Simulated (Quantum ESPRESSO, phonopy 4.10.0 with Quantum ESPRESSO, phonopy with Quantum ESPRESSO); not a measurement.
# TbP (Fm-3m): two roads to the force constants, part 3 of 4

Wanted: force constants of TbP (Fm-3m) by two methods.

Quantum ESPRESSO 7.5; DFT PBEsol, scalar-relativistic, plane waves, PseudoDojo norm-conserving, 4f in core pseudopotentials.

So far. Step 7 (Interpolated phonon bands): All branches are real along the path. Step 8 (Density of states): At 300 K the heat capacity has reached 93 % of the Dulong-Petit value. The relaxed cell has a = 5.607 Å (conventional setting).

## 9. Modes with the sum rule

A rigid shift of the crystal must cost nothing, but grids and finite bases break this; the acoustic sum rule is imposed before the matrix is diagonalised again.

The input, dynmat.in:

```
&input
   fildyn = 'x.dyn1'
   asr = 'simple'
   fileig = 'dynmat.eig'
/
```

The run is started by

```sh
$ dynmat.x -in dynmat.in > dynmat.out
```

Numbers of over 12 decimals in the logs are rounded to 6 here.

The log of the run:

```text
[banner, memory and clock lines left out]
Program DYNMAT v.7.5

     Reading Dynamical Matrix from file x.dyn1
     ...Force constants read
     ...epsilon and Z* not read (not found on file)
     A direction for q was not specified:TO-LO splitting will be absent

     Polarizability (A^3 units)
     multiply by 1.000000 for Clausius-Mossotti correction
         0.000000    0.000000    0.000000
         0.000000    0.000000    0.000000
         0.000000    0.000000    0.000000

     IR activities are in (D/A)^2/amu units

# mode   [cm-1]    [THz]      IR
    1     -0.00   -0.0000    0.0000
    2      0.00    0.0000    0.0000
    3      0.00    0.0000    0.0000
    4    239.76    7.1877    0.0000
    5    239.76    7.1877    0.0000
    6    239.76    7.1877    0.0000
```

It took 0.46 s on 1 thread of Arm Neoverse V1, shared host.

Read from the output:

```yaml
highest_optical_zone_centre_mode_no_lo_to_term: 239.8 cm⁻¹
lowest_optical_zone_centre_mode: 239.8 cm⁻¹
```

Unit eigenvectors of the mass-weighted matrix after the sum rule; no LO-TO term. The modes at Γ (shares of kinetic energy by element, %):

| mode | frequency (cm⁻¹) | symmetry | Tb % | P % |
| --- | --- | --- | --- | --- |
| 1 | 0.0 | acoustic | 84 | 16 |
| 2 | 0.0 | acoustic | 84 | 16 |
| 3 | 0.0 | acoustic | 84 | 16 |
| 4 | 239.8 | T1u | 16 | 84 |
| 5 | 239.8 | T1u | 16 | 84 |
| 6 | 239.8 | T1u | 16 | 84 |

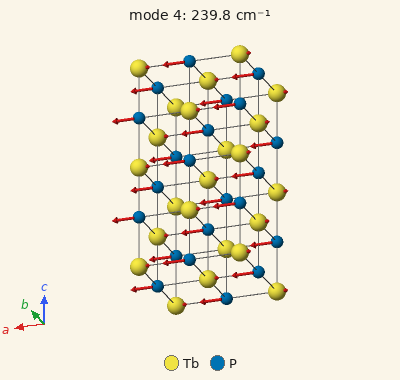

Displacement patterns of mode 4 at Γ; arrows are exaggerated. 1×1×2 conventional cells are drawn. Some periodic images of atoms are drawn too.

The rule moves no optical mode by more than 0.2 cm⁻¹.

## 10. Sum rules set otherwise: a sum rule for molecules or wires on a crystal

This rule also removes rotations, which suits molecules and not a crystal; it is tried to see the harm.

The input, dynmat.in:

```
&input
   fildyn = 'x.dyn1'
   asr = 'zero-dim'
   fileig = 'dynmat.eig'
/
```

The run is started by

```sh
$ dynmat.x -in dynmat.in > dynmat.out
```

The log of the run:

```text
[banner, memory and clock lines left out]
Program DYNMAT v.7.5

     Reading Dynamical Matrix from file x.dyn1
     ...Force constants read
     ...epsilon and Z* not read (not found on file)
     Acoustic Sum Rule: || Z*(ASR) - Z*(orig)|| =    0.000000E+00
     Acoustic Sum Rule: ||dyn(ASR) - dyn(orig)||=    3.186666E-01
     A direction for q was not specified:TO-LO splitting will be absent

     Polarizability (A^3 units)
     multiply by 1.000000 for Clausius-Mossotti correction
         0.000000    0.000000    0.000000
         0.000000    0.000000    0.000000
         0.000000    0.000000    0.000000

     IR activities are in (D/A)^2/amu units

# mode   [cm-1]    [THz]      IR
    1     -0.00   -0.0000    0.0000
    2     -0.00   -0.0000    0.0000
    3     -0.00   -0.0000    0.0000
    4      0.00    0.0000    0.0000
    5      0.00    0.0000    0.0000
    6    239.64    7.1841    0.0000
```

Elapsed: 0.46 s, on 1 thread.

The run ended normally, but on settings that are not sound.

The fault: a sum rule for molecules or wires on a crystal; 2 optical modes are projected out to zero frequency, as if they were rotations.

For a crystal the rule has to be 'simple' or 'crystal'.

Zone-centre frequencies as printed; negative means imaginary. Modes:

```
mode  frequency (cm⁻¹)
   1                 0
   2                 0
   3                 0
   4                 0
   5                 0
   6             239.6
```

## 11. Sum rules set otherwise (asr crystal)

The rule can be imposed in more than one way; the choices should agree where the raw error is small.

The input, dynmat.in:

```
&input
   fildyn = 'x.dyn1'
   asr = 'crystal'
   fileig = 'dynmat.eig'
/
```

The run is started by

```sh
$ dynmat.x -in dynmat.in > dynmat.out
```

The log of the run:

```text
[banner, memory and clock lines left out]
Program DYNMAT v.7.5

     Reading Dynamical Matrix from file x.dyn1
     ...Force constants read
     ...epsilon and Z* not read (not found on file)
     Acoustic Sum Rule: || Z*(ASR) - Z*(orig)|| =    0.000000E+00
     Acoustic Sum Rule: ||dyn(ASR) - dyn(orig)||=    3.938002E-04
     A direction for q was not specified:TO-LO splitting will be absent

     Polarizability (A^3 units)
     multiply by 1.000000 for Clausius-Mossotti correction
         0.000000    0.000000    0.000000
         0.000000    0.000000    0.000000
         0.000000    0.000000    0.000000

     IR activities are in (D/A)^2/amu units

# mode   [cm-1]    [THz]      IR
    1     -0.00   -0.0000    0.0000
    2      0.00    0.0000    0.0000
    3      0.00    0.0000    0.0000
    4    239.64    7.1841    0.0000
    5    239.64    7.1841    0.0000
    6    239.64    7.1841    0.0000
```

The job ended after 0.45 s (1 thread).

Numbers from this step:

| Quantity | Value |
| --- | --- |
| highest optical zone-centre mode (no LO-TO term) | 239.6 cm⁻¹ |
| lowest optical zone-centre mode | 239.6 cm⁻¹ |

Zone-centre frequencies as printed; negative means imaginary. Modes:

```csv
mode,frequency (cm⁻¹)
1,0
2,0
3,0
4,239.6
5,239.6
6,239.6
```

Against the first rule no mode moves by more than 0.2 cm⁻¹.

## 12. The dispersion under another sum rule (asr simple)

The sum rule corrects the force constants themselves, so it can shift branches at any wavevector, low ones most.

The input, matdyn.in:

```
&input
   asr = 'simple'
   flfrc = 'x.fc'
   flfrq = 'x.freq'
   flvec = 'x.modes'
   q_in_band_form = .true.
   q_in_cryst_coord = .true.
/
8
  0.0000000   0.0000000   0.0000000   8  ! GAMMA
  0.0000000   0.5000000   0.5000000   8  ! X
 -0.0000000   0.6250000   0.3750000   1  ! U
 -0.3750000   0.3750000  -0.0000000   8  ! K
  0.0000000   0.0000000   0.0000000   8  ! GAMMA
  0.0000000   0.5000000   0.0000000   8  ! L
 -0.2500000   0.5000000   0.2500000   8  ! W
  0.0000000   0.5000000   0.5000000   1  ! X
```

The run is started by

```sh
$ matdyn.x -in matdyn.in > matdyn.out
```

The log of the run:

```text
[banner, memory and clock lines left out]
Program MATDYN v.7.5

 mass for atomic type   1 not given; uses mass from file x.fc
 mass for atomic type   2 not given; uses mass from file x.fc
     Message from routine matdyn:
     Z* not found in file x.fc, TO-LO splitting at q=0 will be absent!
     Message from routine matdyn:
     Z* not found in file x.fc, TO-LO splitting at q=0 will be absent!

Note: The following floating-point exceptions are signalling: IEEE_UNDERFLOW_FLAG
```

Wall time 0.46 s (1 thread).

At the labelled points the branches move by no more than 0.4 cm⁻¹.

## 13. A changed mass

Force constants don't depend on the masses, so an isotope effect costs no new response.

The input, matdyn.in:

```
&input
   asr = 'crystal'
   flfrc = 'x.fc'
   flfrq = 'x.freq'
   flvec = 'x.modes'
   q_in_band_form = .true.
   q_in_cryst_coord = .true.
   amass(1) = 158.925
   amass(2) = 61.948
/
8
  0.0000000   0.0000000   0.0000000   8  ! GAMMA
  0.0000000   0.5000000   0.5000000   8  ! X
 -0.0000000   0.6250000   0.3750000   1  ! U
 -0.3750000   0.3750000  -0.0000000   8  ! K
  0.0000000   0.0000000   0.0000000   8  ! GAMMA
  0.0000000   0.5000000   0.0000000   8  ! L
 -0.2500000   0.5000000   0.2500000   8  ! W
  0.0000000   0.5000000   0.5000000   1  ! X
```

The run is started by

```sh
$ matdyn.x -in matdyn.in > matdyn.out
```

The log of the run:

```text
[banner, memory and clock lines left out]
Program MATDYN v.7.5

 Norm of the difference between old and new effective charges:    0.000000

 Norm of the difference between old and new force-constants:   0.000139229

     Message from routine matdyn:
     Z* not found in file x.fc, TO-LO splitting at q=0 will be absent!
     Message from routine matdyn:
     Z* not found in file x.fc, TO-LO splitting at q=0 will be absent!

Note: The following floating-point exceptions are signalling: IEEE_UNDERFLOW_FLAG
```

It took 0.46 s on 1 thread.

Matdyn.x, sum rule crystal. Phonon branches along the path, in cm⁻¹:

```
    point  branch 1  branch 2  branch 3  branch 4  branch 5  branch 6
        Γ         0         0         0       183       183       183
        X        89        89       115       180       180       205
        U        98       115       122       179       192       206
jump to K        98       115       122       179       192       206
        Γ         0         0         0       183       183       183
        L       108       108       166       184       184       221
        W       110       110       118       176       200       200
        X        89        89       115       180       180       205
```

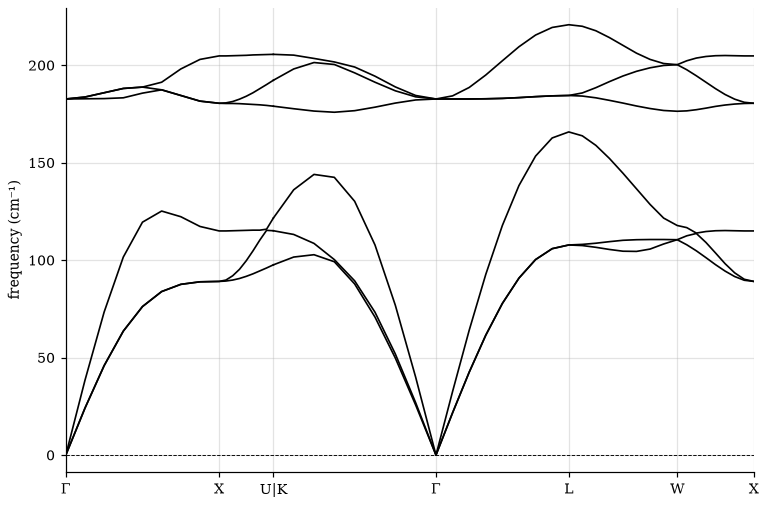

Phonon branches along the path.

The top of the path falls from 312 to 221 cm⁻¹, a ratio of 0.71; a mode of that atom alone would give 0.71.

## 14. Displaced cells

Forces on all atoms of a supercell with one atom moved give a row of the force constants; symmetry keeps the number of cells small.

phonopy's generate_displacements, with the cell and distance of the script printed below, gave the displaced supercells; each was written as a pw.x input.

The input, disp-001.in:

```
&control
   calculation = 'scf'
   prefix = 'x'
   outdir = './tmp'
   pseudo_dir = './pseudo'
   tprnfor = .true.
/
&system
   ibrav = 0
   nat = 16
   ntyp = 2
   ecutwfc = 42.0
   input_dft = 'pbesol'
   occupations = 'smearing'
   smearing = 'mv'
   degauss = 0.02
/
&electrons
   conv_thr = 1.0d-10
   mixing_beta = 0.7
   electron_maxstep = 100
/
ATOMIC_SPECIES
 Tb    158.9254  Tb.upf
 P      30.9738  P.upf
CELL_PARAMETERS angstrom
    -5.606939551    0.000000000    5.606939551
     0.000000000    5.606939551    5.606939551
    -5.606939551    5.606939551    0.000000000
ATOMIC_POSITIONS crystal
 Tb     0.002522256   0.000000000   0.000000000
 Tb     0.500000000   0.000000000   0.000000000
 Tb     0.000000000   0.500000000   0.000000000
 Tb     0.500000000   0.500000000   0.000000000
 Tb     0.000000000   0.000000000   0.500000000
 Tb     0.500000000   0.000000000   0.500000000
 Tb     0.000000000   0.500000000   0.500000000
 Tb     0.500000000   0.500000000   0.500000000
 P      0.250000000   0.250000000   0.250000000
 P      0.750000000   0.250000000   0.250000000
 P      0.250000000   0.750000000   0.250000000
 P      0.750000000   0.750000000   0.250000000
 P      0.250000000   0.250000000   0.750000000
 P      0.750000000   0.250000000   0.750000000
 P      0.250000000   0.750000000   0.750000000
 P      0.750000000   0.750000000   0.750000000
K_POINTS automatic
 5 5 5 0 0 0
```

The run is started by

```sh
$ OMP_NUM_THREADS=1 pw.x -in disp-001.in > disp-001.out
```

The log of the run:

```text
[banners, grids, parts of the stress and lines that vanish by symmetry left out]
[banner, memory and clock lines left out]
Program PWSCF v.7.5

[...]
Exchange-correlation= PBESOL
                           (   1   4  10   8   0   0   0)
[...]
kinetic-energy cutoff     =      42.0000  Ry
     charge density cutoff     =     168.0000  Ry
     scf convergence threshold =      1.0E-10
[...]
Exchange-correlation= PBESOL
                           (   1   4  10   8   0   0   0)
[...]
4 Sym. Ops. (no inversion) found
[...]
number of k points=    27  Marzari-Vanderbilt smearing, width (Ry)=  0.0200
[...]
End of self-consistent calculation
[...]
the Fermi energy is    10.0879 ev
!    total energy              =    -793.48563400 Ry
[...]
convergence has been achieved in  18 iterations
[...]
atom    1 type  1   force =     0.00479979    0.00000000   -0.00479979
     atom    2 type  1   force =    -0.00116399   -0.00000000    0.00116399
     atom    3 type  1   force =     0.00005742    0.00084987    0.00031376
     atom    4 type  1   force =    -0.00031376   -0.00084987   -0.00005742
     atom    5 type  1   force =    -0.00031376    0.00084987   -0.00005742
     atom    6 type  1   force =     0.00005742   -0.00084987    0.00031376
     atom    7 type  1   force =     0.00053605    0.00000000   -0.00053605
     atom    8 type  1   force =    -0.00064348    0.00000000    0.00064348
     atom    9 type  2   force =    -0.00014271    0.00000150    0.00014271
     atom   10 type  2   force =    -0.00012869   -0.00000614    0.00012869
     atom   11 type  2   force =    -0.00115678   -0.00000000    0.00012652
     atom   12 type  2   force =    -0.00013037    0.00000000    0.00105923
     atom   13 type  2   force =    -0.00012652    0.00000000    0.00115678
     atom   14 type  2   force =    -0.00105923   -0.00000000    0.00013037
     atom   15 type  2   force =    -0.00012869    0.00000614    0.00012869
     atom   16 type  2   force =    -0.00014271   -0.00000150    0.00014271
     Total force =     0.007656     Total SCF correction =     0.000005

     XML data file, charge density, pseudopotentials, collected wavefunctions
```

Wall time 18 min (1 thread).

## 15. Forces on displaced supercells

disp-002.in, as its differences from disp-001.in of step 14:

```diff
@@ -30,3 +30,3 @@
 ATOMIC_POSITIONS crystal
- Tb     0.002522256   0.000000000   0.000000000
+ Tb     0.000000000   0.000000000   0.000000000
  Tb     0.500000000   0.000000000   0.000000000
@@ -38,3 +38,3 @@
  Tb     0.500000000   0.500000000   0.500000000
- P      0.250000000   0.250000000   0.250000000
+ P      0.252522256   0.250000000   0.250000000
  P      0.750000000   0.250000000   0.250000000
```

The run is started by

```sh
$ OMP_NUM_THREADS=1 pw.x -in disp-002.in > disp-002.out
```

The log of the run:

```text
[banners, grids, parts of the stress and lines that vanish by symmetry left out]
[banner, memory and clock lines left out]
Program PWSCF v.7.5

[...]
Exchange-correlation= PBESOL
                           (   1   4  10   8   0   0   0)
[...]
kinetic-energy cutoff     =      42.0000  Ry
     charge density cutoff     =     168.0000  Ry
     scf convergence threshold =      1.0E-10
[...]
Exchange-correlation= PBESOL
                           (   1   4  10   8   0   0   0)
[...]
4 Sym. Ops. (no inversion) found ( 2 have fractional translation)
[...]
number of k points=    27  Marzari-Vanderbilt smearing, width (Ry)=  0.0200
[...]
c_bands:  1 eigenvalues not converged
[...]
End of self-consistent calculation
[...]
the Fermi energy is    10.0880 ev
!    total energy              =    -793.48564750 Ry
[...]
convergence has been achieved in  17 iterations
[...]
atom    1 type  1   force =    -0.00014280   -0.00000079    0.00014280
     atom    2 type  1   force =    -0.00012857    0.00000313    0.00012857
     atom    3 type  1   force =    -0.00105729    0.00000000    0.00013353
     atom    4 type  1   force =    -0.00012301    0.00000000    0.00115830
     atom    5 type  1   force =    -0.00013353    0.00000000    0.00105729
     atom    6 type  1   force =    -0.00115830   -0.00000000    0.00012301
     atom    7 type  1   force =    -0.00012857   -0.00000313    0.00012857
     atom    8 type  1   force =    -0.00014280    0.00000079    0.00014280
     atom    9 type  2   force =     0.00429380   -0.00000000   -0.00429380
     atom   10 type  2   force =    -0.00052586    0.00000000    0.00052586
     atom   11 type  2   force =     0.00009508    0.00030696    0.00021886
     atom   12 type  2   force =    -0.00021886   -0.00030696   -0.00009508
     atom   13 type  2   force =    -0.00021886    0.00030696   -0.00009508
     atom   14 type  2   force =     0.00009508   -0.00030696    0.00021886
     atom   15 type  2   force =     0.00008812    0.00000000   -0.00008812
     atom   16 type  2   force =    -0.00059362   -0.00000000    0.00059362
     Total force =     0.006625     Total SCF correction =     0.000020

     XML data file, charge density, pseudopotentials, collected wavefunctions
```

It took 17 min on 1 thread.

## 16. Force constants by phonopy

Forces over shifts give the constants, and symmetry fills in the rest; only wavevectors that fit the supercell are exact.

This step: DFT PBEsol, scalar-relativistic, plane waves, PseudoDojo norm-conserving, 4f in core pseudopotentials (phonopy 4.10.0 with Quantum ESPRESSO 7.5).

The input, phonons.py:

```python
import numpy as np
from ase.io import read
from phonopy import Phonopy
from phonopy.structure.atoms import PhonopyAtoms

cell = PhonopyAtoms(symbols=['Tb', 'P'],
                    cell=[[-2.80346978, 0.0, 2.80346978], [0.0, 2.80346978, 2.80346978], [-2.80346978, 2.80346978, 0.0]],
                    scaled_positions=[[0.0, 0.0, 0.0], [0.5, 0.5, 0.5]])
ph = Phonopy(cell, supercell_matrix=np.diag([2, 2, 2]), primitive_matrix=np.eye(3))
ph.generate_displacements(distance=0.02)
n = len(ph.supercells_with_displacements)
print('displaced supercells:', n, 'of', len(ph.supercell), 'atoms')
forces = np.array([read(f'disp-{i + 1:03d}.out', format='espresso-out').get_forces() for i in range(n)])
ph.forces = forces - forces.mean(axis=1, keepdims=True)
ph.produce_force_constants()
ph.symmetrize_force_constants()
ph.run_mesh([2, 2, 2], is_gamma_center=True)
m = ph.get_mesh_dict()
for q, w, f in zip(m['qpoints'], m['weights'], m['frequencies']):
    print('q', np.round(q, 4), 'weight', w, 'THz', np.round(f, 3))
ph.run_mesh([15, 15, 15], is_gamma_center=True)
ph.run_thermal_properties(temperatures=[100, 300, 600, 900], cutoff_frequency=0.05)
for t, F, S, C in zip(*ph.thermal_properties.thermal_properties):
    print(f'T {t:.0f} K  F {F:.3f} kJ/mol  S {S:.3f} J/K/mol  Cv {C:.3f} J/K/mol')
```

The run is started by

```sh
$ python phonons.py
```

The log of the run:

```text
<dir> DeprecationWarning: get_mesh_dict() is deprecated. Use the mesh property to access the Mesh result object; its qpoints, weights, frequencies, eigenvectors, and group_velocities attributes replace the dict keys.
  m = ph.get_mesh_dict()
displaced supercells: 2 of 16 atoms
q [0. 0. 0.] weight 1 THz [-0.     0.     0.     7.189  7.189  7.189]
q [-0.5  0.   0. ] weight 4 THz [3.235 3.235 4.972 7.83  7.83  9.366]
q [-0.5 -0.5  0. ] weight 3 THz [2.791 2.791 3.551 7.339 7.339 8.438]
T 100 K  F 6.067 kJ/mol  S 19.277 J/K/mol  Cv 28.596 J/K/mol
T 300 K  F -2.553 kJ/mol  S 62.286 J/K/mol  Cv 46.161 J/K/mol
T 600 K  F -26.734 kJ/mol  S 95.428 J/K/mol  Cv 48.900 J/K/mol
T 900 K  F -58.552 kJ/mol  S 115.379 J/K/mol  Cv 49.440 J/K/mol
```

Read from the output:

```yaml
mean_frequency: 187.9 cm⁻¹
logarithmic_mean_frequency: 169 cm⁻¹
highest_optical_zone_centre_mode_no_lo_to_term: 239.8 cm⁻¹
lowest_optical_zone_centre_mode: 239.8 cm⁻¹
lowest_mode_on_the_q_mesh_acoustic_ones_at_the_zone_centre_apart: 93.09 cm⁻¹
zero_point_energy_per_atom: 34.95 meV
heat_capacity_at_300_k: 23.08 J/(mol atoms K)
vibrational_entropy_at_300_k: 31.16 J/(mol atoms K)
```

[end of part 3 of 4]

[Host names and launcher messages were left out of these logs when they were recorded.]

[Logs are printed without paths, hosts, clocks, repeated set-up lines and the standing remarks that a program may print on its own settings, such as how far it seeks lower states.]

[Hosts, paths, dates, database ids (printed as entryN), source tags and the programs' standing remarks are cut or masked in the printed files.]
